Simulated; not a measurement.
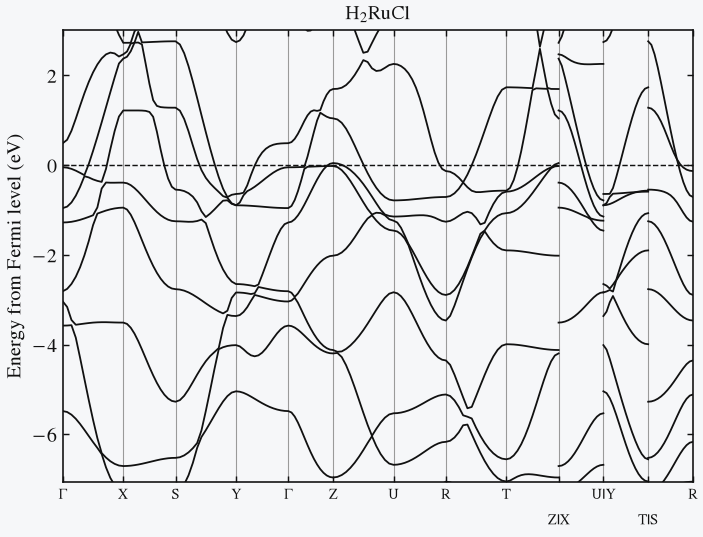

Band structure. Energies are counted from the Fermi level.

Which Bravais lattice do the labels of the path belong to?

A primitive orthorhombic lattice: the path Γ–X–S–Y–Γ–Z–U–R–T–Z|X–U|Y–T|S–R runs through the special points of its Brillouin zone.

Calculation on H₂RuCl, space group Pmmm (No. 47), 4 atoms in the cell.

Computed with an electronic-structure code: DFT PBE, scalar-relativistic, plane waves, PAW, no spin polarisation, 16×14×12 k mesh, 420 eV cutoff.

Metal, semiconductor or insulator?

A metal: bands cross the Fermi level along this path.

Which levels at X lie nearest to the Fermi level?

At X the nearest levels lie 0.39 eV below and 1.22 eV above the Fermi level.

The structure is an invented one, so it need not be a known or stable phase. The electron count is odd and the run has no spin polarisation, so a magnetic state may lie lower.

The PBE single point behind this (4 atoms in its input) needed 70 s of wall time on one thread of Arm Neoverse V2, with a peak memory of 0.75 GiB. The host was shared with other jobs. The program was a development build.
